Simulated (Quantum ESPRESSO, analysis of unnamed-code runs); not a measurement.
# Vibrations at H_i in CaWO4 (I4_1/a) from displaced atoms (Quantum ESPRESSO)

Aim: the highest vibrational modes at H_i in CaWO4 (I4_1/a), charge +1, from forces under small displacements. Model: a cell of 48 host atoms with 1 H put in.

Main program and level: Quantum ESPRESSO 7.5; Quantum ESPRESSO plane-wave DFT, PBEsol, GBRV 1.5 PBEsol potentials; relaxation and finite-displacement force constants of a defect supercell.

**1. Starting point**

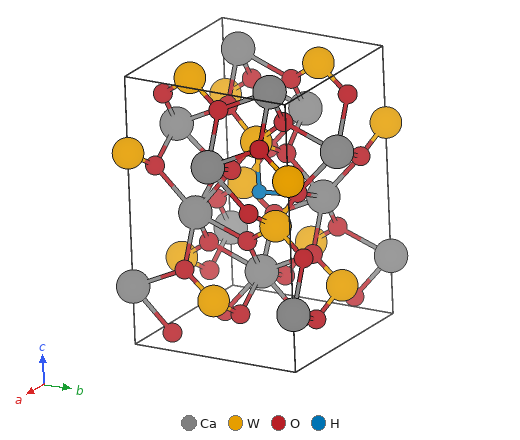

Start, viewed slightly off an axis; calcium grey, tungsten orange, oxygen red, hydrogen blue. Some periodic images of atoms are drawn too.

The cell holds 49 atoms: 8 Ca, 8 W, 32 O and 1 H. Its edges and angles: a = 7.384 Å, b = 7.384 Å, c = 11.224 Å, α = 90.0°, β = 90.0°, γ = 90.0°. It derives from CaWO4. Nearest the centre at fractional (0.250, 0.250, 0.035): H49 at 0.14 Å, O17 at 1.98 Å, O33 at 2.04 Å, O21 at 2.07 Å, O37 at 2.10 Å, O46 at 2.20 Å, W9 at 2.22 Å, O42 at 2.26 Å. The cell carries charge +1.

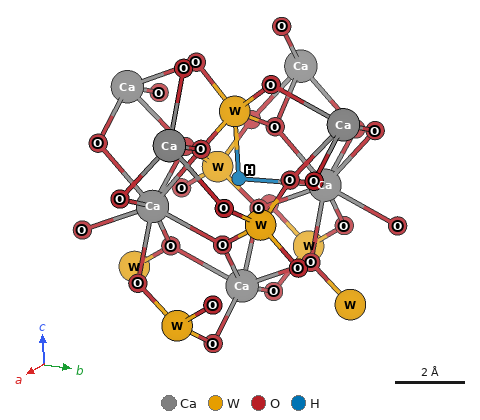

The atoms within 5 Å of the centre.

The host's cell was relaxed beforehand at this level; the supercell's shortest repeat is 7.4 Å, and it is sampled at the zone centre.

**2. Relaxation**

Harmonic modes want a structure without forces; the start is slightly displaced and has no symmetry.

pw.in

```
&CONTROL
  calculation = 'relax'
  prefix = 'pwscf'
  outdir = './tmp'
  pseudo_dir = './pseudo'
  tprnfor = .true.
  disk_io = 'low'
  nstep = 90
  forc_conv_thr = 0.00047
  etot_conv_thr = 0.0001
/
&SYSTEM
  ibrav = 0
  A = 7.38440473
  nat = 49
  ntyp = 4
  ecutwfc = 45
  ecutrho = 360
  nbnd = 200
  occupations = 'smearing'
  smearing = 'fd'
  degauss = 0.00073499
  tot_charge = 1
  nosym = .true.
/
&ELECTRONS
  conv_thr = 5d-08
  electron_maxstep = 100
  mixing_beta = 0.5
/
&IONS
  ion_dynamics = 'bfgs'
/
ATOMIC_SPECIES
Ca    40.0780 ca_pbesol_v1.uspp.F.UPF
W    183.8400 w_pbesol_v1.2.uspp.F.UPF
O     15.9990 o_pbesol_v1.2.uspp.F.UPF
H      1.0080 h_pbesol_v1.4.uspp.F.UPF
CELL_PARAMETERS alat
   0.7071067812    0.7071067812    0.0000000000
  -0.7071067812    0.7071067812    0.0000000000
   0.0000000000    0.0000000000    1.5199462142
ATOMIC_POSITIONS alat
Ca     0.0000024988    0.3541602348    1.1394028023
Ca    -0.3553624569    0.7061832048    0.3779722140
Ca     0.3536755608    0.7098291711    0.3789867305
Ca    -0.0012603756    1.0616551919    1.1406846081
Ca     0.0002141288   -0.0018900671    0.7599136877
Ca    -0.3521410157    0.3508228769   -0.0009295585
Ca     0.3496914218    0.3509339424   -0.0037411310
Ca    -0.0004775425    0.7045322071    0.7605241286
W      0.0015920486    0.3516548190    0.3544249836
W     -0.3546476418    0.7070082609    1.1401898261
W      0.3504452137    0.7061363172    1.1379719871
W     -0.0016429975    1.0628151836    0.3783462020
W     -0.0000660616    0.0017964682   -0.0011854722
W     -0.3537802917    0.3537777773    0.7601026675
W      0.3510649250    0.3537080549    0.7627332959
W     -0.0031427273    0.7088524521    0.0002424448
O     -0.1178639540    0.1913723748    1.3945041399
O     -0.4673383502    0.5247598206    0.6279605459
O      0.2418210815    0.5259956563    0.6266539946
O     -0.1099934492    0.8810839282    1.3853897408
O      0.1134120199    0.5313461148    1.3880548255
O     -0.2446161138    0.8884283673    0.6263905773
O      0.4667278913    0.8919314058    0.6241006192
O      0.1097346712    1.2444725579    1.3827150007
O      0.1104079939    0.1823007063    0.5157239334
O     -0.2408041645    0.5353870454    1.2723949649
O      0.4643940012    0.5391464740    1.2722742056
O      0.1107319661    0.8903213242    0.5129252270
O     -0.1117495795    0.5223454418    0.5131471453
O     -0.4658032752    0.8805306105    1.2744702799
O      0.2421555130    0.8795195335    1.2724532763
O     -0.1092116419    1.2317042683    0.5143555781
O     -0.1841660732    0.2457256258    0.2296562460
O     -0.5287428351    0.5951394604    1.0049476352
O      0.1828315677    0.6003177387    1.0050861794
O     -0.1723224862    0.9497285760    0.2478040200
O      0.1692633894    0.4628106855    0.2539371511
O     -0.1814422335    0.8163559018    1.0066148237
O      0.5246801337    0.8163136327    1.0073034785
O      0.1693122908    1.1739835732    0.2471940845
O     -0.1823169170    0.4637016645    0.8929161694
O     -0.5563419062    0.8069644308    0.1368691922
O      0.1667312895    0.8201753383    0.1296371357
O     -0.1809611570    1.1702915415    0.8947394733
O      0.1827643282    0.2390827711    0.8956945083
O     -0.1564123086    0.5950895966    0.1304019539
O      0.5357269776    0.5937771121    0.1354155634
O      0.1813955453    0.9492073538    0.8915456732
H     -0.0063587363    0.3405761243    0.0660643884
K_POINTS gamma
```

Run with:

```console
OMP_NUM_THREADS=1 mpirun -n 4 pw.x -in pw.in > pw.out
```

Output:

```text
[shortened: banners, details of potentials and solvers, and blank lines are left out]
     gamma-point specific algorithms are used
     one sub-group per band group will be used
     scalapack distributed-memory algorithm (size of sub-group:  2*  2 procs)
     bravais-lattice index     =            0
     lattice parameter (alat)  =      13.9545  a.u.
     unit-cell volume          =    4130.2020 (a.u.)^3
     number of atoms/cell      =           49
     number of atomic types    =            4
     number of electrons       =       384.00
     number of Kohn-Sham states=          200
     kinetic-energy cutoff     =      45.0000  Ry
     charge density cutoff     =     360.0000  Ry
     scf convergence threshold =      5.0E-08
     mixing beta               =       0.5000
     number of iterations used =            8  plain     mixing
     energy convergence thresh.=      1.0E-04
     force convergence thresh. =      4.7E-04
     Exchange-correlation= SLA  PW   PSX  PSC
                           (   1   4  10   8   0   0   0)
     nstep                     =           90
     crystal axes: (cart. coord. in units of alat)
               a(1) = (   0.707107   0.707107   0.000000 )
               a(2) = (  -0.707107   0.707107   0.000000 )
               a(3) = (   0.000000   0.000000   1.519946 )
     PseudoPot. # 1 for Ca read from file:
     ca_pbesol_v1.uspp.F.UPF
     Pseudo is Ultrasoft + core correction, Zval = 10.0
[...]
PseudoPot. # 2 for W  read from file:
     w_pbesol_v1.2.uspp.F.UPF
     Pseudo is Ultrasoft + core correction, Zval = 14.0
[...]
PseudoPot. # 3 for O  read from file:
     o_pbesol_v1.2.uspp.F.UPF
     Pseudo is Ultrasoft + core correction, Zval =  6.0
[...]
PseudoPot. # 4 for H  read from file:
     h_pbesol_v1.4.uspp.F.UPF
     Pseudo is Ultrasoft, Zval =  1.0
     atomic species   valence    mass     pseudopotential
     Ca               10.00    40.07800     Ca( 1.00)
     W                14.00   183.84000     W ( 1.00)
     O                 6.00    15.99900     O ( 1.00)
     H                 1.00     1.00800     H ( 1.00)
     No symmetry found
     site n.     atom                  positions (alat units)
         1        Ca     tau(   1) = (   0.0000025   0.3541602   1.1394028  )
         2        Ca     tau(   2) = (  -0.3553625   0.7061832   0.3779722  )
         3        Ca     tau(   3) = (   0.3536756   0.7098292   0.3789867  )
         4        Ca     tau(   4) = (  -0.0012604   1.0616552   1.1406846  )
[...]
number of k points=     1  Fermi-Dirac smearing, width (Ry)=  0.0007
                       cart. coord. in units 2pi/alat
        k(    1) = (   0.0000000   0.0000000   0.0000000), wk =   2.0000000
     Dense  grid:   238091 G-vectors     FFT dimensions: (  90,  90, 135)
     Smooth grid:    84230 G-vectors     FFT dimensions: (  60,  60,  96)
     Check: negative core charge=   -0.000001
     starting charge     384.1560, renormalised to     384.0000
     Self-consistent Calculation
     iteration #  1     ecut=    45.00 Ry     beta= 0.50
     total energy              =   -2900.22524449 Ry
     estimated scf accuracy    <      19.46087641 Ry
     iteration #  2     ecut=    45.00 Ry     beta= 0.50
     total energy              =   -2903.35096031 Ry
     estimated scf accuracy    <      29.67541129 Ry
     iteration #  3     ecut=    45.00 Ry     beta= 0.50
     total energy              =   -2908.12608450 Ry
     estimated scf accuracy    <       2.79876597 Ry
[...]
estimated scf accuracy    <       0.00223950 Ry
     iteration #  9     ecut=    45.00 Ry     beta= 0.50
     total energy              =   -2908.52456687 Ry
     estimated scf accuracy    <       0.00082521 Ry
     iteration # 10     ecut=    45.00 Ry     beta= 0.50
     total energy              =   -2908.52461314 Ry
     estimated scf accuracy    <       0.00021613 Ry
[... 480 further cycles ...]
     iteration #  9     ecut=    45.00 Ry     beta= 0.50
     End of self-consistent calculation
          k = 0.0000 0.0000 0.0000 ( 10507 PWs)   bands (ev):
   -66.5246 -66.1119 -66.1102 -66.0524 -66.0480 -65.9826 -65.9239 -65.8641
   -30.9702 -30.9141 -30.8909 -30.5496 -30.5425 -30.5312 -30.5220 -30.5105
   -30.4968 -30.4720 -30.4675 -30.4661 -30.4633 -30.4552 -30.4544 -30.4013
   -30.3911 -30.3903 -30.3501 -30.3448 -30.3271 -30.2878 -30.2848 -30.2738
[...]
the Fermi energy is     9.5510 ev
!    total energy              =   -2908.91894759 Ry
     estimated scf accuracy    <          1.3E-10 Ry
     smearing contrib. (-TS)   =       0.00000000 Ry
     internal energy E=F+TS    =   -2908.91894759 Ry
     The total energy is F=E-TS. E is the sum of the following terms:
     one-electron contribution =    -907.31941961 Ry
     hartree contribution      =     632.63625906 Ry
     xc contribution           =    -652.66505080 Ry
     ewald contribution        =   -1981.57073623 Ry
     convergence has been achieved in   9 iterations
     Forces acting on atoms (cartesian axes, Ry/au):
     atom    1 type  1   force =    -0.00010543    0.00015392    0.00007994
     atom    2 type  1   force =     0.00004360    0.00013269    0.00003837
     atom    3 type  1   force =     0.00015135    0.00012294   -0.00009870
     atom    4 type  1   force =    -0.00004077   -0.00004818    0.00009675
[...]
Total force =     0.002960     Total SCF correction =     0.000033
     Energy error            =      1.1E-05 Ry
     Gradient error          =      1.2E-03 Ry/Bohr
     number of scf cycles    =  53
     number of bfgs steps    =  52
     energy             old  =   -2908.9189370834 Ry
     energy             new  =   -2908.9189475868 Ry
     CASE: energy            _new < energy            _old
     new trust radius        =       0.0060468532 bohr
     new conv_thr            =       0.0000000005 Ry
ATOMIC_POSITIONS (alat)
Ca               0.0013897805        0.3605013850        1.1156313547
Ca              -0.3538971276        0.7061636689        0.3895673145
Ca               0.3501935808        0.7064547911        0.3848234591
Ca               0.0012501883        1.0590160089        1.1364142438
[...]
Check: negative core charge=   -0.000001
     Self-consistent Calculation
     iteration #  1     ecut=    45.00 Ry     beta= 0.50
     total energy              =   -2908.91895385 Ry
     estimated scf accuracy    <       0.00001694 Ry
     iteration #  2     ecut=    45.00 Ry     beta= 0.50
     total energy              =   -2908.91895537 Ry
     estimated scf accuracy    <       0.00000252 Ry
     iteration #  3     ecut=    45.00 Ry     beta= 0.50
     total energy              =   -2908.91895579 Ry
     estimated scf accuracy    <       0.00000087 Ry
[...]
estimated scf accuracy    <          4.0E-09 Ry
     iteration #  7     ecut=    45.00 Ry     beta= 0.50
     total energy              =   -2908.91895596 Ry
     estimated scf accuracy    <          3.2E-09 Ry
     iteration #  8     ecut=    45.00 Ry     beta= 0.50
     total energy              =   -2908.91895596 Ry
     estimated scf accuracy    <          7.8E-10 Ry
     iteration #  9     ecut=    45.00 Ry     beta= 0.50
     End of self-consistent calculation
          k = 0.0000 0.0000 0.0000 ( 10507 PWs)   bands (ev):
   -66.5250 -66.1105 -66.1097 -66.0532 -66.0471 -65.9829 -65.9237 -65.8659
   -30.9712 -30.9144 -30.8912 -30.5490 -30.5410 -30.5301 -30.5209 -30.5099
   -30.4960 -30.4725 -30.4670 -30.4666 -30.4625 -30.4553 -30.4544 -30.4018
   -30.3912 -30.3906 -30.3499 -30.3446 -30.3269 -30.2891 -30.2866 -30.2754
[...]
the Fermi energy is     9.5499 ev
!    total energy              =   -2908.91895596 Ry
     estimated scf accuracy    <          7.5E-11 Ry
     smearing contrib. (-TS)   =       0.00000000 Ry
     internal energy E=F+TS    =   -2908.91895596 Ry
     The total energy is F=E-TS. E is the sum of the following terms:
     one-electron contribution =    -907.30396613 Ry
     hartree contribution      =     632.62827526 Ry
     xc contribution           =    -652.66534778 Ry
     ewald contribution        =   -1981.57791731 Ry
     convergence has been achieved in   9 iterations
     Forces acting on atoms (cartesian axes, Ry/au):
     atom    1 type  1   force =    -0.00009825    0.00020002   -0.00001878
     atom    2 type  1   force =     0.00001747    0.00006969    0.00002981
     atom    3 type  1   force =     0.00012778    0.00012381   -0.00018544
     atom    4 type  1   force =     0.00002597   -0.00013919    0.00009694
[...]
Total force =     0.002017     Total SCF correction =     0.000026
     Energy error            =      8.4E-06 Ry
     Gradient error          =      4.5E-04 Ry/Bohr
     bfgs converged in  54 scf cycles and  53 bfgs steps
     (criteria: energy <  1.0E-04 Ry, force <  4.7E-04 Ry/Bohr)
     End of BFGS Geometry Optimization
     Final energy             =   -2908.9189559623 Ry
Begin final coordinates
ATOMIC_POSITIONS (alat)
Ca               0.0013897805        0.3605013850        1.1156313547
Ca              -0.3538971276        0.7061636689        0.3895673145
Ca               0.3501935808        0.7064547911        0.3848234591
Ca               0.0012501883        1.0590160089        1.1364142438
[...]
End final coordinates
   JOB DONE.
```

The job ended after 34 min (4 MPI ranks of Arm Neoverse V1, shared host; peak memory 2.1 GiB).

The steps of the relaxation (22 of 54):

```tsv
step	energy less that of the first step (eV)
0	0.0000
3	-2.3794
5	-2.7898
8	-3.5114
10	-3.9171
13	-4.3689
15	-4.8148
18	-5.0126
20	-5.0986
23	-5.1634
25	-5.2252
28	-5.2903
30	-5.3228
33	-5.3442
35	-5.3534
38	-5.3590
40	-5.3607
43	-5.3626
45	-5.3634
48	-5.3641
50	-5.3644
53	-5.3648
```

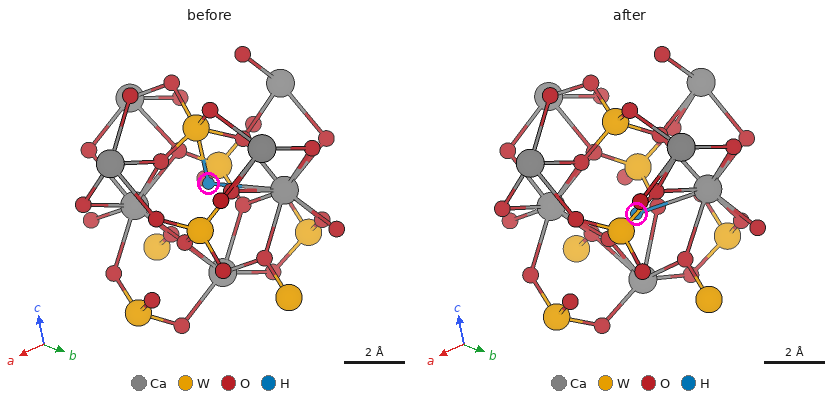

Before and after: the atoms that start within 5 Å of the centre. H49, which moves most, is ringed if it is among them.

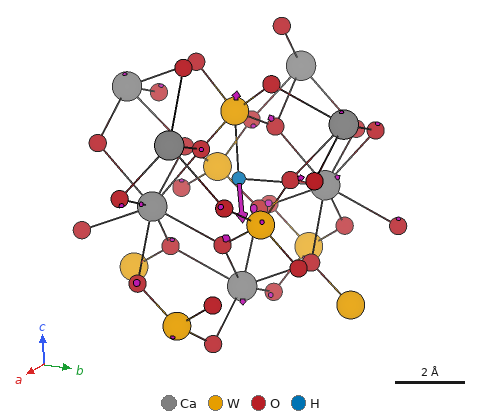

Displacements in the relaxation near the centre, exaggerated; the longest in the cell stands for 1.16 Å.

The atoms that moved most (Å):

```tsv
atom	dx	dy	dz	length
H49	-0.079	-0.105	-1.154	1.162
W9	-0.037	0.000	0.264	0.267
O21	-0.139	-0.194	0.081	0.252
O17	0.148	0.158	0.074	0.229
O46	-0.187	0.043	0.035	0.195
O33	0.074	0.000	0.176	0.191
O27	0.052	0.163	0.077	0.188
Ca1	0.010	0.047	-0.176	0.182
```

From the first step to the last the energy fell by 5.365 eV, and the largest move was 1.16 Å (H49).

**3. Displaced atoms**

Forces at +u and −u give one row of force constants by a central difference; the threshold is tighter, since small differences of forces are read.

4 atoms, the light atom and those nearest to it (Ca1, O17, O21 and H49) are moved by ±0.015 Å along x, y and z, one at a time: 24 runs. The first:

pw.in

```
&CONTROL
  calculation = 'scf'
  prefix = 'pwscf'
  outdir = './tmp'
  pseudo_dir = './pseudo'
  tprnfor = .true.
  disk_io = 'low'
/
&SYSTEM
  ibrav = 0
  A = 7.38440473
  nat = 49
  ntyp = 4
  ecutwfc = 45
  ecutrho = 360
  nbnd = 200
  occupations = 'smearing'
  smearing = 'fd'
  degauss = 0.00073499
  tot_charge = 1
  nosym = .true.
/
&ELECTRONS
  conv_thr = 1d-09
  electron_maxstep = 100
  mixing_beta = 0.5
  startingpot = 'file'
  startingwfc = 'file'
/
ATOMIC_SPECIES
Ca    40.0780 ca_pbesol_v1.uspp.F.UPF
W    183.8400 w_pbesol_v1.2.uspp.F.UPF
O     15.9990 o_pbesol_v1.2.uspp.F.UPF
H      1.0080 h_pbesol_v1.4.uspp.F.UPF
CELL_PARAMETERS alat
   0.7071067812    0.7071067812    0.0000000000
  -0.7071067812    0.7071067812    0.0000000000
   0.0000000000    0.0000000000    1.5199462142
ATOMIC_POSITIONS alat
Ca     0.0034210885    0.3605013850    1.1156313548
Ca    -0.3538971276    0.7061636689    0.3895673145
[... 14 atom lines left out ...]
O     -0.0977987790    0.2127200145    1.4045645041
[... 3 atom lines left out ...]
O      0.0945911263    0.5050161667    1.3989843382
[... 11 atom lines left out ...]
O     -0.1741050282    0.2457456083    0.2534822026
[... 3 atom lines left out ...]
O      0.1669151393    0.4542075331    0.2501654186
[... 8 atom lines left out ...]
O     -0.1817074702    0.6008483433    0.1352058148
[... 2 atom lines left out ...]
H     -0.0169956557    0.3263600439   -0.0902373024
K_POINTS gamma
```

Output:

```text
[shortened: banners, details of potentials and solvers, and blank lines are left out]
[banner, memory and clock lines left out]
     gamma-point specific algorithms are used
     one sub-group per band group will be used
     bravais-lattice index     =            0
     lattice parameter (alat)  =      13.9545  a.u.
     unit-cell volume          =    4130.2020 (a.u.)^3
     number of atoms/cell      =           49
     number of atomic types    =            4
     number of electrons       =       384.00
     number of Kohn-Sham states=          200
     kinetic-energy cutoff     =      45.0000  Ry
     charge density cutoff     =     360.0000  Ry
     scf convergence threshold =      1.0E-09
     mixing beta               =       0.5000
     number of iterations used =            8  plain     mixing
     Exchange-correlation= SLA  PW   PSX  PSC
                           (   1   4  10   8   0   0   0)
     crystal axes: (cart. coord. in units of alat)
[...]
Check: negative core charge=   -0.000001
     The initial density is read from file :
     ./tmp/pwscf.save/charge-density
     Self-consistent Calculation
     iteration #  1     ecut=    45.00 Ry     beta= 0.50
     total energy              =   -2908.90595135 Ry
     estimated scf accuracy    <       0.04871675 Ry
     iteration #  2     ecut=    45.00 Ry     beta= 0.50
[...]
total energy              =   -2908.91889965 Ry
     estimated scf accuracy    <          2.1E-09 Ry
     iteration # 13     ecut=    45.00 Ry     beta= 0.50
[...]
k = 0.0000 0.0000 0.0000 ( 10507 PWs)   bands (ev):
   -66.5239 -66.1115 -66.1105 -66.0588 -66.0413 -65.9823 -65.9238 -65.8659
[...]
the Fermi energy is     9.5500 ev
!    total energy              =   -2908.91889965 Ry
     estimated scf accuracy    <          1.0E-10 Ry
[...]
convergence has been achieved in  13 iterations
     Forces acting on atoms (cartesian axes, Ry/au):
     atom    1 type  1   force =    -0.00387209   -0.00056334    0.00005551
[...]
Total force =     0.005726     Total SCF correction =     0.000029
```

Elapsed: 48 s, on 4 MPI ranks; peak memory 2.1 GiB.

Force on H49 when it is itself moved (eV/Å):

```tsv
move	Fx	Fy	Fz
−x	0.1457	0.1265	0.0363
+x	-0.1620	-0.1220	-0.0543
−y	0.1266	0.2399	0.0462
+y	-0.1225	-0.2239	-0.0609
−z	0.0341	0.0467	0.0710
+z	-0.0564	-0.0600	-0.0931
```

The 24 runs took 18 min together.

**4. The modes**

The force constants among the moved atoms are symmetrised, corrected on the diagonal by the sum over all atoms, weighted by the masses and diagonalised.

Frequencies (cm⁻¹): 189, 226, 230, 262, 307, 326, 370, 642, 722, 1044, 1116, 2570.

The highest, neighbours within 1.3 cm⁻¹ together:

```tsv
mode (cm⁻¹)	modes	mostly on	share
2570	1	H49	0.93
1116	1	H49	0.96
1044	1	H49	0.94
722	1	O21	0.90
642	1	O17	0.90
370	1	2 O atoms	0.96
326	1	2 O atoms	0.97
307	1	2 O atoms	0.86
```

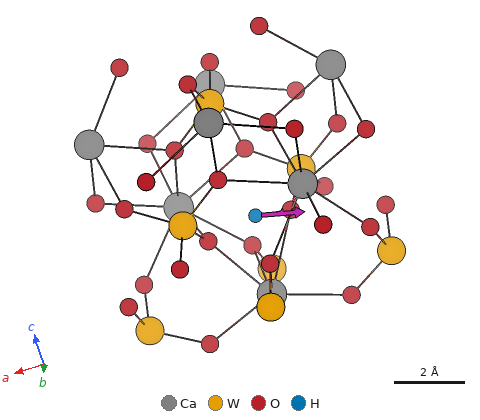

Displacements in the mode at 2570 cm⁻¹; arrows are exaggerated.

With one mass changed (modes that lie mostly on that atom and can be followed):

```tsv
atom	new mass (u)	mode (cm⁻¹)	with the new mass (cm⁻¹)	old over new
H49	2.014	2570	1882	1.365
H49	2.014	1116	818	1.365
H49	2.014	1044	777	1.343
```

**5. Results**

| Quantity | Value |
| --- | --- |
| atoms displaced | 4 |
| highest modes | 2570, 1116, 1044, 722 cm⁻¹ |
| highest mode lies on | H49, share 0.93 |

**Reading.** The highest mode lies at 2570 cm⁻¹, with a share of 0.93 on H49. In the relaxed cell the nearest neighbours of H49 are O17 at 1.05 Å, O21 at 1.57 Å and Ca1 at 2.34 Å. A mass of 2.01 u on H49 moves the 2570 cm⁻¹ mode to 1882 cm⁻¹, a ratio of 1.365 against 1.414 for the atom alone on a fixed wall. The host's spectrum isn't part of this session; modes inside it are discrete here only because the other atoms are held. The runs told in this session's steps took 52 min of wall time together, on 4 MPI ranks. Limits: harmonic modes at zero temperature, one cell at the zone centre, and PBEsol's own bond lengths, which move frequencies by a few per cent; hydrogen in a bridge or a short hydrogen bond is strongly anharmonic, and modes on the outer displaced atoms depend on the cut.

[Logs are printed without paths, hosts, clocks, repeated set-up lines and the standing remarks that a program may print on its own settings, such as how far it seeks lower states.]

[Hosts, paths, dates, database ids (printed as entryN), source tags and the programs' standing remarks are cut or masked in the printed files.]
